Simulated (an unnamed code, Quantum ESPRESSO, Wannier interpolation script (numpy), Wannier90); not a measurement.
# Berry curvature and Hall response of Ni, part 3 of 3

Aim: the intrinsic anomalous Hall and Nernst conductivities of Ni, and how far they are converged.

Quantum ESPRESSO and Wannier90; PBE, plane waves, spinors with spin–orbit coupling; Wannier interpolation.

So far. Step 2 (SCF on spinors): The run ends ferromagnetic, in the typed pattern.

## (10) Sums over the zone

Level of this step: Wannier interpolation of PBE plane-wave DFT on spinors with spin-orbit coupling, PseudoDojo norm-conserving fully relativistic potentials; rigid bands, intrinsic parts; majority spin along the axis (Wannier interpolation script (numpy)).

The Berry curvature peaks sharply where spin–orbit coupling splits states near the Fermi energy, so the sum is repeated on finer meshes, and a temperature smooths the occupation step.

A script takes Wannier90's subspace and gauge as they are, with no iterations of its own, and reads the exact spin matrices. Pairs of states closer than 0.02 eV are damped in the spin and orbital sums (the key broadening serves the optics alone). Meshes are rounded to multiples of the Wannier mesh, and the results are averaged over the point group, which imposes its zeros and equalities. The key l_leaves_out drops the listed p shells from the orbital operator. Vectors are given as (σ_yz, σ_zx, σ_xy). The axis is that of the majority spin, which the programs print as a positive magnetization (up less down electrons); the magnetic moment of electrons points against their spin, so papers that count along it give the other sign.

File berry.in:

```
seed = w
model = wannier90
reduce_mesh = true
fermi_energy = 18.50481
temperature = 300
threads = 16
electrons = 10
moments = -0.000 -0.000 0.764
meshes = 49 49 49  105 105 105  154 154 154
outer_window = 9.16 59.91
frozen_window = 9.16 21.5
l_leaves_out = 2  # p shells of the metals
broadening = 0.2
plane = -0.0 -0.5 -0.5  0 1 0  0 0 1
plane_points = 61
node_window = 0.2
node_mesh = 14
```

On the command line:

```bash
> python berry.py berry.in
```

What it wrote:

```text
Wannier interpolation of Berry-phase quantities

 bands 38, functions 18, k-points 343 (7 7 7), neighbours 8
 states in the outer window: 22 to 36; frozen: 10 to 12
 subspace: Omega_I = 10.5009 A^2 [...]; least singular value of the projections 2.44e-01; [...]; share on the trial orbitals 0.9724
 total spread 17.1471 A^2
   n      centre (A)                     spread (A^2)
   1    0.0000    0.0000    0.0000     1.3826
   2    0.0000    0.0000    0.0000     1.3942
   3    0.0000    0.0000    0.0000     1.7143
   4    0.0000    0.0000    0.0000     1.7295
   5    0.0000    0.0000    0.0000     1.7143
   6    0.0000    0.0000    0.0000     1.7295
[...]
sums are averaged over 16 operations of the point group (8 with time reversal)
 Fermi level of the model for 10 electrons at 300 K: 18.5208 eV (+16 meV from the typed one)
 model ready after 9 s

 anomalous Hall conductivity at the Fermi level (S/cm)
   mesh            T = 0: yz          zx          xy    |  T: yz          zx          xy       seconds   points summed
   49   49   49          0.0         0.0      2434.0  |         0.0         0.0      2174.6      10.9    117649
  105  105  105          0.0         0.0      2357.6  |         0.0         0.0      2257.5       8.9     98784
  154  154  154          0.0         0.0      2440.1  |         0.0         0.0      2137.7      25.3    286062
 mesh 49 49 49: spin Hall z:xy x:yz y:zx    1261.1    2246.2    2089.1; orbital    1512.3    1550.6    1528.9; Nernst   0.000   0.000   0.914
 mesh 105 105 105: spin Hall z:xy x:yz y:zx    1288.2    2227.2    2072.8; orbital    1524.2    1548.2    1517.6; Nernst   0.000   0.000   1.358
 mesh 154 154 154: spin Hall z:xy x:yz y:zx    1269.2    2227.6    2073.8; orbital    1526.9    1547.9    1511.4; Nernst   0.000   0.000   0.753
 largest part removed by the averaging on the shifted mesh 49 49 49 (noise of model and mesh): ahc 26, shc 29, ohc 21

 at the Fermi level, T = 300 K: states below 10.000, density of states 1.655 /eV a cell
 anomalous Nernst conductivity yz zx xy (A/(m K)):     0.000     0.000     0.753
 plasma energies xx yy zz (eV):    6.693    6.693    6.666
 spin moment of the model (muB):    0.000    0.000    0.671
 orbital moment about the atoms (muB):   0.0000   0.0000   0.0572
 spin Hall conductivity ((hbar/e) S/cm); rows current, columns field
   x         0.0        0.0        0.0
             0.0        0.0     2227.6
             0.0    -2073.8        0.0
   y         0.0        0.0    -2227.6
             0.0        0.0        0.0
          2073.8        0.0        0.0
   z         0.0     1269.2        0.0
         -1269.2        0.0        0.0
             0.0        0.0        0.0
 orbital (atom-centred) Hall conductivity ((hbar/e) S/cm); rows current, columns field
   x         0.0        0.0        0.0
             0.0        0.0     1547.9
             0.0    -1511.4        0.0
   y         0.0        0.0    -1547.9
             0.0        0.0        0.0
          1511.4        0.0        0.0
   z         0.0     1526.9        0.0
         -1526.9        0.0        0.0
             0.0        0.0        0.0
[...]
curvature map on 61 x 61 points: largest |Omega| x y z (A^2)      676.7      501.6      502.0

 touching points of neighbouring bands within 0.2 eV: 39 found (15 s; the search isn't exhaustive)
    k (fractional)              lower band  E-EF (eV)  Chern number
   0.1039   0.1039  -0.2638       11      -0.023 line or unresolved
  -0.1039  -0.1039   0.2638       11      -0.023 line or unresolved
   0.4686   0.4640  -0.0674        8       0.031 line or unresolved
   0.4646   0.4679  -0.0675        8       0.031 line or unresolved
  -0.3555  -0.3555   0.0000       11      -0.065       -1
  -0.3677  -0.3677  -0.2638       11      -0.023 line or unresolved
   0.3555   0.3555   0.0000       11      -0.065       +1
   0.3677   0.3677   0.2638       11      -0.023 line or unresolved
  -0.1039  -0.3677   0.0000       11      -0.023 line or unresolved
  -0.3677  -0.1039   0.0000       11      -0.023 line or unresolved
  -0.0096   0.3774   0.3871       10       0.080       -1
   0.3774  -0.0096   0.3871       10       0.080       -1
   0.1039   0.3677   0.0000       11      -0.023 line or unresolved
   0.3677   0.1039   0.0000       11      -0.023 line or unresolved
   0.3759   0.3759   0.0000       10      -0.028       -1
   0.4617  -0.4716  -0.0099        8       0.031 line or unresolved
  -0.4716   0.4617  -0.0099        8       0.031 line or unresolved
  -0.0617  -0.3522  -0.4139        9      -0.192 line or unresolved
  -0.3522  -0.0617  -0.4139        9      -0.192 line or unresolved
  -0.0486   0.4514  -0.5000        8       0.016       -1
   0.4514  -0.0486  -0.5000        8       0.016       -1
  -0.4514   0.0486  -0.5000        8       0.016       +1
   0.0486  -0.4514  -0.5000        8       0.016       +1
   0.4641  -0.4685  -0.0044        8       0.031 line or unresolved
  -0.4685   0.4641  -0.0044        8       0.031 line or unresolved
  -0.3759  -0.3759   0.0000       10      -0.028       +1
  -0.0345  -0.3981  -0.3873        9      -0.108       -1
  -0.3981  -0.0345  -0.3873        9      -0.108       -1
   0.3598  -0.0541   0.3057        9      -0.147 line or unresolved
  -0.0541   0.3598   0.3057        9      -0.147 line or unresolved
  -0.4574  -0.4800   0.0627        8       0.033 line or unresolved
  -0.3528   0.0107  -0.3873        9      -0.108       +1
   0.0107  -0.3528  -0.3873        9      -0.108       +1
   0.3528  -0.0107   0.3873        9      -0.108       -1
  -0.0107   0.3528   0.3873        9      -0.108       -1
   0.3981   0.0107   0.3635        9      -0.108       +1
   0.0107   0.3981   0.3635        9      -0.108       +1
  -0.0051  -0.3835  -0.3886        8      -0.068 line or unresolved
  -0.3835  -0.0051  -0.3886        8      -0.068 line or unresolved

 done after 73 s
```

Wall time 74 s (16 threads of Arm Neoverse N1, shared host); peak memory 0.41 GiB.

The model follows the run's bands within 1.5 eV of the Fermi energy to 13 meV r.m.s. and 98 meV at worst, inside the 50 and 400 meV that were set as limits.

On the meshes from coarse to fine the Hall conductivity along the spin axis at 300 K reads 2175, 2258 and 2138 S/cm. The last step changes it by about 6 %.

On the meshes from coarse to fine the spin Hall component z:xy at 300 K reads 1261, 1288 and 1269 (hbar/e) S/cm. The last step changes it by about 1 %, so at the Fermi energy the sum has settled for this model.

T = 300 K, mesh [154, 154, 154]. The anomalous Hall conductivity, xy by shift of the Fermi energy, zero at the neutral filling:

```tsv
shift of the Fermi energy (eV)	anomalous Hall conductivity, xy (S/cm)
-1.4	-697
-1.2	-787
-1.0	-1735
-0.8	-2702
-0.6	-918
-0.4	-198
-0.2	476
0.0	2138
0.2	1262
0.4	468
0.6	214
0.8	139
1.0	98
1.2	73.0
1.4	56.5
```

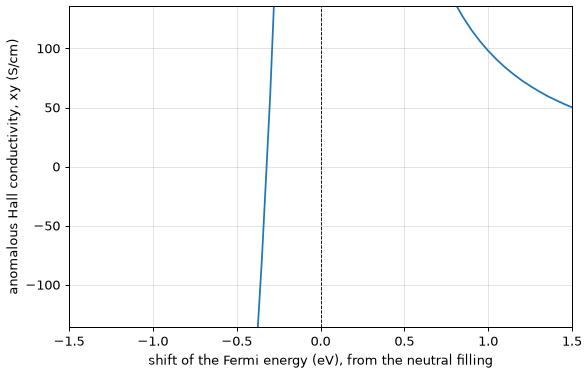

Anomalous Hall conductivity, xy against shift of the Fermi energy. Below 1 eV the curve runs off the scale.

T = 300 K, mesh [154, 154, 154]. The spin Hall conductivity, z:xy by shift of the Fermi energy, zero at the neutral filling:

```tsv
shift of the Fermi energy (eV)	spin Hall conductivity, z:xy ((hbar/e) S/cm)
-1.4	-611
-1.2	-227
-1.0	229
-0.8	1248
-0.6	281
-0.4	279
-0.2	523
0.0	1269
0.2	861
0.4	350
0.6	201
0.8	148
1.0	117
1.2	95.1
1.4	79.4
```

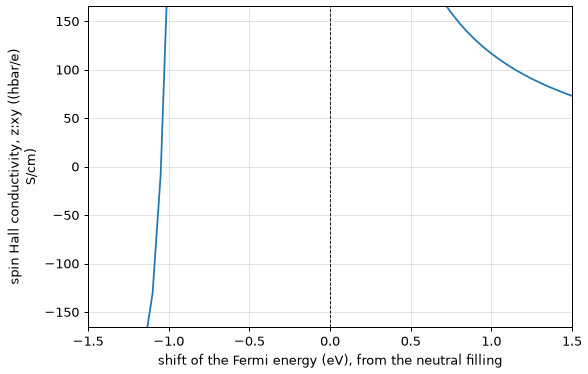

Spin Hall conductivity, z:xy against shift of the Fermi energy. Below 1 eV the curve runs off the scale.

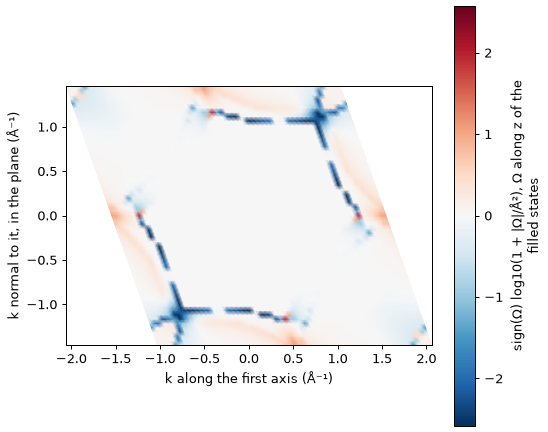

Sign(Ω) log10(1 + |Ω|/Å²), Ω along z of the filled states over k along [0.0, 1.0, 0.0] and k along [0.0, 0.0, 1.0].

Touching points found near the Fermi energy:

```tsv
k1	k2	k3	lower band of the model	E - EF (eV)	Chern number (0: line or unresolved)
0.1039	0.1039	-0.2638	11	-0.023	0
-0.1039	-0.1039	0.2638	11	-0.023	0
0.4686	0.464	-0.0674	8	0.031	0
0.4646	0.4679	-0.0675	8	0.031	0
-0.3555	-0.3555	0	11	-0.065	-1
-0.3677	-0.3677	-0.2638	11	-0.023	0
0.3555	0.3555	0	11	-0.065	1
0.3677	0.3677	0.2638	11	-0.023	0
-0.1039	-0.3677	0	11	-0.023	0
-0.3677	-0.1039	0	11	-0.023	0
-0.0096	0.3774	0.3871	10	0.08	-1
0.3774	-0.0096	0.3871	10	0.08	-1
0.1039	0.3677	0	11	-0.023	0
0.3677	0.1039	0	11	-0.023	0
0.3759	0.3759	0	10	-0.028	-1
0.4617	-0.4716	-0.0099	8	0.031	0
-0.4716	0.4617	-0.0099	8	0.031	0
-0.0617	-0.3522	-0.4139	9	-0.192	0
-0.3522	-0.0617	-0.4139	9	-0.192	0
-0.0486	0.4514	-0.5	8	0.016	-1
0.4514	-0.0486	-0.5	8	0.016	-1
-0.4514	0.0486	-0.5	8	0.016	1
0.0486	-0.4514	-0.5	8	0.016	1
0.4641	-0.4685	-0.0044	8	0.031	0
-0.4685	0.4641	-0.0044	8	0.031	0
-0.3759	-0.3759	0	10	-0.028	1
-0.0345	-0.3981	-0.3873	9	-0.108	-1
-0.3981	-0.0345	-0.3873	9	-0.108	-1
0.3598	-0.0541	0.3057	9	-0.147	0
-0.0541	0.3598	0.3057	9	-0.147	0
-0.4574	-0.48	0.0627	8	0.033	0
-0.3528	0.0107	-0.3873	9	-0.108	1
0.0107	-0.3528	-0.3873	9	-0.108	1
0.3528	-0.0107	0.3873	9	-0.108	-1
-0.0107	0.3528	0.3873	9	-0.108	-1
0.3981	0.0107	0.3635	9	-0.108	1
0.0107	0.3981	0.3635	9	-0.108	1
-0.0051	-0.3835	-0.3886	8	-0.068	0
-0.3835	-0.0051	-0.3886	8	-0.068	0
```

Lorentzian half width 0.2 eV; sound only where both levels lie in the frozen window. The interband conductivity by photon energy:

```tsv
photon energy (eV)	Re xx = Re yy (S/cm)	Re zz (S/cm)	Re xy (S/cm)	Im xy (S/cm)
0.000	5076	5268	685	0
0.500	3996	4046	-84	358
1.000	4875	4878	-216	62
1.500	4970	4968	-150	-43
2.000	5052	5039	-60	-110
2.500	4004	4005	-11	-70
3.000	3598	3599	-12	-55
3.500	3021	3021	5	-64
4.000	2635	2635	22	-58
4.500	2585	2587	45	-53
5.000	3994	3997	87	-16
5.500	5176	5174	27	58
6.000	3831	3830	-14	15
```

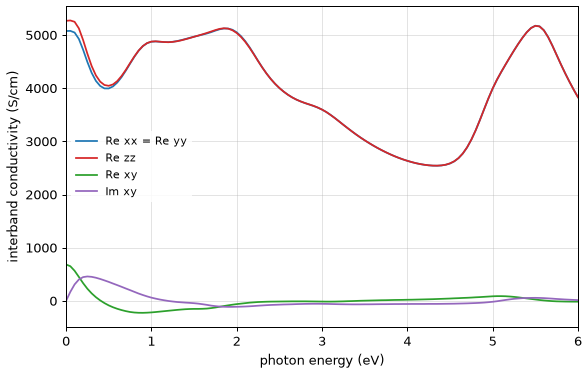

Interband conductivity, plotted against photon energy.

## (11) Spin Hall conductivity by postw90

postw90 gives one component by its own formula, as a check of size and sign.

File w.win:

```
(the same file with)
berry = true
berry_task = shc
shc_method = qiao
berry_kmesh = 63 63 63
shc_alpha = 1
shc_beta = 2
shc_gamma = 3
kubo_adpt_smr = false
kubo_smr_fixed_en_width = 0.02
fermi_energy_min = 17.5048
fermi_energy_max = 19.5048
fermi_energy_step = 0.1
```

On the command line:

```bash
> OMP_NUM_THREADS=1 mpirun -n 16 postw90.x w > shc.out
```

What it wrote:

```text
[excerpt: banners, tables of k-points and intermediate centres left out]
                                    SYSTEM
                                    ------
                              Lattice Vectors (Ang)
                    a_1     0.000000   1.761935   1.761935
                    a_2     1.761935   0.000000   1.761935
                    a_3     1.761935   1.761935   0.000000
                   Unit Cell Volume:      10.93955  (Ang^3)
                        Reciprocal-Space Vectors (Ang^-1)
                    b_1    -1.783035   1.783035   1.783035
                    b_2     1.783035  -1.783035   1.783035
                    b_3     1.783035   1.783035  -1.783035
 *----------------------------------------------------------------------------*
 |   Site       Fractional Coordinate          Cartesian Coordinate (Ang)     |
 +----------------------------------------------------------------------------+
 | ni   1   0.00000   0.00000   0.00000   |    0.00000   0.00000   0.00000    |
 *----------------------------------------------------------------------------*
 *-------------------------------- POSTW90 -----------------------------------*
 |  Number of Wannier Functions               :                18             |
 |  Number of electrons per state             :                 1             |
 |  Scissor shift applied to conduction bands :             0.000             |
 |  Number of valence bands                   :       not defined             |
 |  Fermi energy     :      21 steps from   17.505 to   19.505 eV             |
 |  Output verbosity (1=low, 5=high)          :                 1             |
 |  Timing Level (1=low, 5=high)              :                 1             |
 |  Optimisation (0=memory, 3=speed)          :                 3             |
[... cut ...]
 +----------------------------------------------------------------------------+
 | Completeness relation is fully satisfied [Eq. (B1), PRB 56, 12847 (1997)]  |
 +----------------------------------------------------------------------------+
 |                  b_k Vectors (Ang^-1) and Weights (Ang^2)                  |
 |                  ----------------------------------------                  |
 |            No.         b_k(x)      b_k(y)      b_k(z)        w_b           |
 |            ---        --------------------------------     --------        |
 +----------------------------------------------------------------------------+
 |                           b_k Directions (Ang^-1)                          |
 |                           -----------------------                          |
 |            No.           x           y           z                         |
 |            ---        --------------------------------                     |
 +----------------------------------------------------------------------------+
 Reading restart information from file w.chk :
 written on   at 21:04:25 ... done
 Reading overlaps from w.mmn in get_AA_R
 Reading spin matrices from w.spn in get_SS_R : Created
 Reading spin matrices from w.spn in get_SHC_R : Created
 Reading overlaps from w.mmn in get_SHC_R
 Properties calculated in module  b e r r y
   * Spin Hall Conductivity
     Qiao's SHC (Phys.Rev.B 98.214402)
     Fermi energy scan
 Calculation started
 Interpolation grid: 63 63 63
 Using fixed smearing
       fixed smearing width    0.020 eV
 Output data files related to Spin Hall conductivity:
   * w-shc-fermiscan.dat
 All done: postw90 exiting
```

T = 0 K, mesh [63, 63, 63]. Spin Hall conductivity, z:xy against shift of the Fermi energy, zero at the Fermi energy typed for the model:

```tsv
shift of the Fermi energy (eV)	spin Hall conductivity, z:xy ((hbar/e) S/cm)
-1.000	62.7
-0.900	825
-0.800	1253
-0.700	704
-0.600	217
-0.500	199
-0.400	266
-0.300	296
-0.200	488
-0.100	766
0.000	1242
0.100	1090
0.200	954
0.300	569
0.400	342
0.500	230
0.600	184
0.700	154
0.800	130
0.900	113
1.000	97.9
```

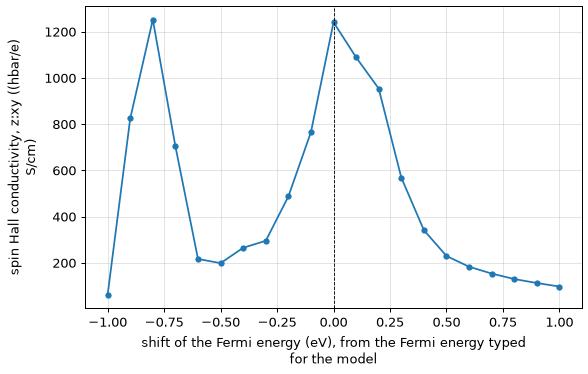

Spin Hall conductivity, z:xy, plotted against shift of the Fermi energy.

The scan is centred on the Fermi energy typed for the model. At zero temperature and on this coarse mesh it is a rough check: at zero shift it gives 1242, and the dense sum at 300 K gave 1269 for this component.

## (12) A check by hand

The volume an atom is 10.94 Å³, and its cube root, d = 2.22 Å, serves as a length scale. One conductance quantum over that length gives (e²/h)/d = 3.874×10⁻⁵ S / 2.22×10⁻⁸ cm = 1745 S/cm. The computed 2138 S/cm is 1.23 of that. For a sample with a resistivity of 50 μΩ cm (σ = 2×10⁴ S/cm, a value assumed for the example) the Hall angle would be 2138/20000 = 11 %.

## (13) Results

```json
{
  "state": "ferromagnetic",
  "anomalous Hall conductivity at 300 K (yz, zx, xy)": "0, 0, 2138 S/cm",
  "anomalous Nernst conductivity at 300 K": "0, 0, 0.75 A/(m K), in doubt",
  "spin Hall conductivity z:xy (spin:current,field) at 300 K": "1269 (hbar/e) S/cm",
  "Wannier functions": "18, miss along the path 13 meV r.m.s. near the Fermi energy"
}
```

At 300 K the intrinsic Hall conductivity along the spin axis is 2138 S/cm. The spin Hall conductivity z:xy is 1269 (hbar/e) S/cm, of the size found in the strongest spin Hall conductors. Within ±1.0 eV this spin Hall component is largest in size, about 1269, with the Fermi energy shifted by 0.00 eV; away from zero shift the mesh wasn't checked. In doubt: the Nernst value (not converged in the mesh). A shift of the Fermi energy by ±0.1 eV moves the largest component between 1418 and 2138 S/cm. The curvature is concentrated in small spots (up to 502 Å² on the map), which is why the sums need dense meshes. The search found 18 touching points with a Chern number within 0.2 eV of the Fermi energy; their charges sum to -2, so the list is not whole. In the results only the spin Hall component with the spin along the moments is given; where spin–orbit splittings are small, it also hangs on the damping of close pairs (0.02 eV here). Only the intrinsic part is computed; wherever there are carriers, scattering adds side-jump and skew parts of either sign. The typed magnetic state was kept.

Computed beside measured (counted along the magnetisation):

```tsv
run	computed (S/cm)	measured	ratio
PBE	-2138	-646	3.31
```

How well it matches: The last run gives 3.31 of the measured value, a clear miss. The cited paper computes -2203 S/cm itself, close to the value here, so the miss is not peculiar to this run. The direction of the moments in the measurement isn't matched here. Measured values hold side-jump and skew-scattering parts, disorder and temperature, and differ between samples; the intrinsic part is sensitive to where the functional puts states near the Fermi energy.

[Logs and program files are shortened in this print: banners, set-up blocks, solver, clock and traceback lines can be left out without a mark of their own.]

[Logs are printed without paths, hosts, clocks, repeated set-up lines and the standing remarks that a program may print on its own settings, such as how far it seeks lower states.]

[Hosts, paths, dates, database ids (printed as entryN), source tags and the programs' standing remarks are cut or masked in the printed files.]

[Where a cell is said to come from a database of computed structures, the database is the Materials Project.]

[Lattice constants of own cells that a recipe calls measured were typed without a cited source.]

[This study's Quantum ESPRESSO runs used version 7.5.]
